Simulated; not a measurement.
# Run report: LaNi$_{5}$H$_{6}$, single-point calculation (part 2 of 2)

LaNi$_{5}$H$_{6}$ (12 atoms in the cell); DFT PBEsol, scalar-relativistic, plane waves, PAW, spin-polarised; cutoff 420 eV, 6×6×4 k-mesh, Gaussian smearing of 0.1 eV, collinear spins. The structure derives from a Materials Project entry.

Geometry of the input (Å; fractional positions):
```
5.3190  0.0000  0.0000
-2.6595  4.6064  0.0000
0.0000  0.0000  4.2153
H  0.0081  0.5041  0.8869
H  0.4959  0.5041  0.8869
H  0.4959  0.9919  0.8869
H  0.6460  0.8230  0.3615
H  0.1770  0.8230  0.3615
H  0.1770  0.3540  0.3615
La 0.0000  0.0000  0.8961
Ni 0.9798  0.4899  0.4995
Ni 0.5101  0.4899  0.4995
Ni 0.5101  0.0202  0.4995
Ni 0.3333  0.6667  0.0494
Ni 0.6667  0.3333  0.0163
```

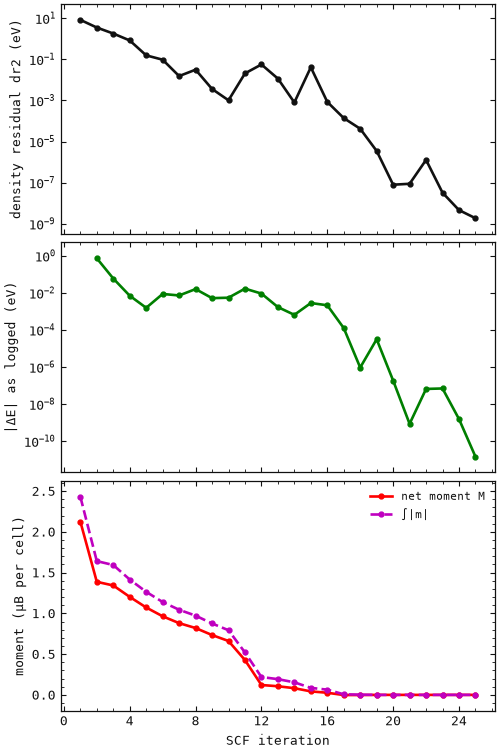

Fig. 1: Convergence of the self-consistent field: density residual dr2, size of the energy change and magnetic moment against the SCF iteration. The residual falls unevenly and jumps up by a factor of two or more 5 times on the way down. The net moment goes from 2.1 to 0.0 μB per cell, and ∫|m| falls to zero.

```
SCF converged after 25 iterations
Magnetization: 0.0000 μB (53.5000 up, 53.5000 down)
Absolute magnetization: 0.0000 μB (∫|ρ↑−ρ↓|, with the PAW one-centre terms)
Spin contamination: 0.0000 ħ² per cell (⟨S²⟩ above its minimum at these occupations)
Per-site moments (μB) at R_I (Å): [(4.2392560505225534e-10, 0.675853913217137), (4.239258464245688e-10, 0.6758539132171371), (4.239255497917719e-10, 0.675853913217137), (-3.07514972961298e-8, 0.6801699454036213), (-3.075149731549461e-8, 0.6801699454036216), (-3.0751497485424184e-8, 0.6801699454036214), (-3.800851164632996e-8, 1.0523185085717879), (2.731727717535628e-6, 0.675853913217137), (2.7317277174678846e-6, 0.6758539132171371), (2.7317277174954513e-6, 0.675853913217137), (1.2737461840968057e-6, 0.6794780549918644), (-6.808570354267246e-7, 0.6866689355570744)]
Free energy (F): -35283.337686 eV
Harris-Foulkes:  -35283.337686 eV  (|F-HF|=1.68e-9)
Internal energy: -35283.308009 eV  (E = F + TS)
E sigma→0 (E₀):  -35283.322847 eV
Entropy (-TS):   -0.029677 eV (-2.473 meV/atom)
Fermi energy:    13.974575 eV
--- Per-component energies (eV) ---
  E_band       = -1762.691887
  E_kinetic    = 1695.781734
  E_local      = -22683.765765  (includes V_loc(G=0)·N_el)
  E_nonlocal   = 3300.643232
  E_hartree    = 9699.430575
  E_xc         = -616.082291
  E_vxc        = -766.166970  (∫ρ·V_xc dr)
  E_paw        = -13318.342020  (= ΣΔE_a)
  E_vpaw       = -2708.048170  (= ΣTr[D̂ρ^β])
  E_aug_tail   = -0.003835  (compensation charges beyond the density's cutoff)
  E_ewald      = -13362.125592
  E_core_change = 1.155954  (= ΣΔE_core)
  E_smearing   = -0.029677  (= −TS)
  E_closure    = -0.000000  (closes the sum)
  Σ components = -35283.337686   (vs F -35283.337686, Δ=0.00e0)
--- Forces (eV/Å), atoms counted from 1 ---
  atom   1  H     -0.03233685    -0.01866969    -0.02219697
  atom   2  H      0.03233685    -0.01866969    -0.02219697
  atom   3  H      0.00000000     0.03733938    -0.02219697
  atom   4  H     -0.14522264    -0.08384433     0.01730743
  atom   5  H      0.14522264    -0.08384433     0.01730743
  atom   6  H      0.00000000     0.16768866     0.01730743
  atom   7  La     0.00000000     0.00000000    -0.02997416
  atom   8  Ni    -0.10345534    -0.05972997     0.00770143
  atom   9  Ni     0.10345534    -0.05972997     0.00770143
  atom  10  Ni     0.00000000     0.11945994     0.00770143
  atom  11  Ni     0.00000000    -0.00000000     0.01252242
  atom  12  Ni    -0.00000000     0.00000000     0.00901329
  max |Σ_I F_I| component: 2.77e-6 eV/Å
--- Stress (GPa, compression-positive) ---
       -3.911725       0.000000      -0.000000
        0.000000      -3.911725       0.000000
        0.000000       0.000000      -4.005683
  P = ⅓ Tr σ = -3.9430 GPa (-39.430 kbar)
--- Band table (eV; the first three rows and the last of 48) ---
  k-point 0 ↑: bands = ["-88.8659", "-88.8418", "-88.8332", "-88.8332", "-88.7358", "-49.4885", "-49.4443", "-49.4443", "-49.4227", "-49.4223", "-49.4223", "-49.4015", "-49.4015", "-49.3967", "-49.3873", "-49.3315", "-49.3102", "-49.3102", "-49.2492", "-49.2492", "-18.3595", "-2.2279", "-2.2279", "-2.0337", "3.7032", "6.9134", "6.9134", "7.4418", "8.4460", "8.4460", "10.0975", "10.9046", "11.0653", "11.0653", "11.1615", "11.5764", "11.5764", "11.9118", "11.9118", "12.4677", "12.4960", "12.4960", "12.6092", "12.6233", "12.6831", "12.6831", "12.7581", "12.7581", "13.4126", "13.4126", "13.4242", "13.5370", "13.5370", "13.6007", "14.2171", "14.2171", "15.6623", "16.3121", "16.3121", "16.3422", "16.4729", "16.4729", "16.6005", "16.7631", "17.0980", "17.0980", "18.5659", "19.5227"]
  k-point 1 ↑: bands = ["-88.8656", "-88.8420", "-88.8332", "-88.8332", "-88.7360", "-49.4822", "-49.4477", "-49.4477", "-49.4301", "-49.4242", "-49.4242", "-49.3980", "-49.3980", "-49.3906", "-49.3873", "-49.3367", "-49.3097", "-49.3097", "-49.2479", "-49.2479", "-18.3497", "-2.2491", "-2.2023", "-2.2023", "4.2705", "7.0906", "7.1500", "7.1500", "8.2706", "8.2706", "10.2323", "10.5684", "11.0956", "11.0956", "11.4918", "11.4918", "11.7988", "11.8326", "11.8326", "12.0432", "12.4980", "12.4990", "12.4990", "12.5926", "12.6989", "12.6989", "12.8199", "12.8199", "12.9821", "12.9821", "13.4248", "13.4584", "13.4730", "13.4730", "13.9385", "13.9385", "15.7362", "16.2248", "16.2248", "16.3754", "16.4374", "16.4374", "16.4950", "17.0955", "17.7749", "17.7749", "18.9034", "18.9034"]
  k-point 2 ↑: bands = ["-88.8652", "-88.8421", "-88.8332", "-88.8332", "-88.7362", "-49.4797", "-49.4513", "-49.4513", "-49.4250", "-49.4250", "-49.4142", "-49.4079", "-49.3953", "-49.3953", "-49.3873", "-49.3379", "-49.3094", "-49.3094", "-49.2464", "-49.2464", "-18.3399", "-2.4476", "-2.1763", "-2.1763", "5.3390", "6.0964", "7.4747", "7.4747", "8.0351", "8.0351", "10.1145", "10.8947", "10.9647", "10.9647", "11.3763", "11.5383", "11.5383", "11.8255", "11.8255", "12.1142", "12.3284", "12.3284", "12.5626", "12.6963", "12.6963", "12.7695", "12.7695", "12.9367", "13.0674", "13.0674", "13.2962", "13.2962", "13.3409", "13.4254", "13.5699", "13.5699", "16.0470", "16.1102", "16.1102", "16.1181", "16.4077", "16.4357", "16.4357", "17.5888", "17.5888", "18.1215", "18.6313", "19.5753"]
  k-point 23 ↓: bands = ["-88.8650", "-88.8412", "-88.8342", "-88.8332", "-88.7362", "-49.4660", "-49.4565", "-49.4494", "-49.4240", "-49.4175", "-49.4166", "-49.4050", "-49.3984", "-49.3949", "-49.3946", "-49.3327", "-49.3205", "-49.3127", "-49.2468", "-49.2465", "-18.3364", "-2.4056", "-2.2749", "-2.2726", "6.1294", "6.8924", "6.9215", "7.4875", "7.6426", "8.0423", "10.5609", "10.8165", "10.9010", "11.0705", "11.2182", "11.2681", "11.3446", "11.6773", "11.7797", "11.7961", "11.8841", "12.0469", "12.0492", "12.3710", "12.5580", "12.7391", "12.7452", "12.7929", "12.8922", "13.0279", "13.2104", "13.4216", "13.5071", "13.5888", "14.0698", "15.3298", "15.9978", "16.2168", "16.3860", "16.3984", "16.4352", "16.5093", "16.7018", "16.7339", "16.8945", "17.2219", "18.6177", "19.5895"]
--- Löwdin populations: 12 sites ---
  site symbol       q [e]    m [muB]
     0      H      1.1779     0.0000
     1      H      1.1779     0.0000
     2      H      1.1779     0.0000
     3      H      1.2013     0.0000
     4      H      1.2013     0.0000
     5      H      1.2013     0.0000
     6     La     11.0361    -0.0000
     7     Ni     17.5959     0.0000
     8     Ni     17.5959     0.0000
     9     Ni     17.5959     0.0000
    10     Ni     17.5169     0.0000
    11     Ni     17.5951    -0.0000
  spilling = 0.008660 (of n_electrons = 107.000000)
```

File populations.tsv:
```
# site	symbol	l	j	q_up	q_dn
# orbitals = lowdin
# n_electrons = 107.000000
# spilling = 0.008660
# projection_atom_La: [Kr 4d10] 4f0 5s2 5p6 5d1 6s2
0	H	0_1S	-	0.588946	0.588946
1	H	0_1S	-	0.588946	0.588946
2	H	0_1S	-	0.588946	0.588946
3	H	0_1S	-	0.600669	0.600669
4	H	0_1S	-	0.600669	0.600669
5	H	0_1S	-	0.600669	0.600669
6	La	0_5S	-	0.982559	0.982559
6	La	0_6S	-	0.276669	0.276669
6	La	1_5P	-	2.991589	2.991589
6	La	2_5D	-	1.128249	1.128249
6	La	3_4F	-	0.138965	0.138965
7	Ni	0_3S	-	0.996572	0.996572
7	Ni	0_4S	-	0.350174	0.350174
7	Ni	1_3P	-	2.998069	2.998069
7	Ni	2_3D	-	4.453136	4.453133
8	Ni	0_3S	-	0.996572	0.996572
8	Ni	0_4S	-	0.350174	0.350174
8	Ni	1_3P	-	2.998069	2.998069
8	Ni	2_3D	-	4.453136	4.453133
9	Ni	0_3S	-	0.996572	0.996572
9	Ni	0_4S	-	0.350174	0.350174
9	Ni	1_3P	-	2.998069	2.998069
9	Ni	2_3D	-	4.453136	4.453133
10	Ni	0_3S	-	0.996366	0.996366
10	Ni	0_4S	-	0.296941	0.296941
10	Ni	1_3P	-	2.998121	2.998121
10	Ni	2_3D	-	4.467000	4.466998
11	Ni	0_3S	-	0.996363	0.996363
11	Ni	0_4S	-	0.342150	0.342150
11	Ni	1_3P	-	2.997784	2.997784
11	Ni	2_3D	-	4.461250	4.461250
```

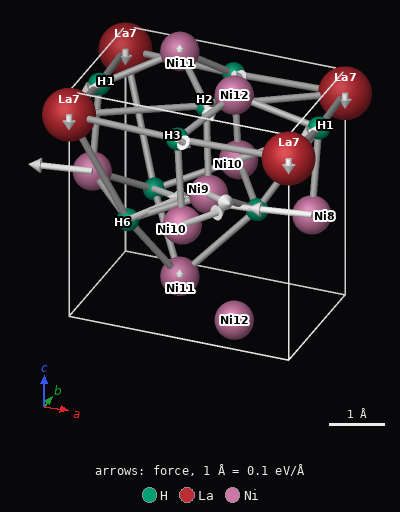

Fig. 2: Forces on the atoms as white arrows (ball-and-stick view of the cell of the calculation, seen slightly off an axis; atoms are numbered from 1 in the order of the input); the smallest are left out. The largest act on H4, H5, H6 (0.17 eV/Å); Ni8, Ni9, Ni10 (0.12 eV/Å). The geometry is not a stationary point of this energy.

Key numbers:

```csv
quantity,value
outcome,converged
space group (tolerance 0.01 Å),P3m1 (156)
electrons treated,107
free energy,−35283.3377 eV
Fermi energy,13.975 eV
gap on the k-point mesh,none (metallic)
net moment of the cell,0.00 μB
integrated absolute moment,0.00 μB
pressure,−3.94 GPa
largest force (length of the vector),0.169 eV/Å
wall time,16 s (CPU time 2 min)
peak memory,0.75 GiB
```

The electronic state found may not be the lowest one. Warnings of the run: some starting moments were not kept.

Hardware used: 8 threads of Arm Neoverse V1. The host was shared with other jobs. The program was a development build.
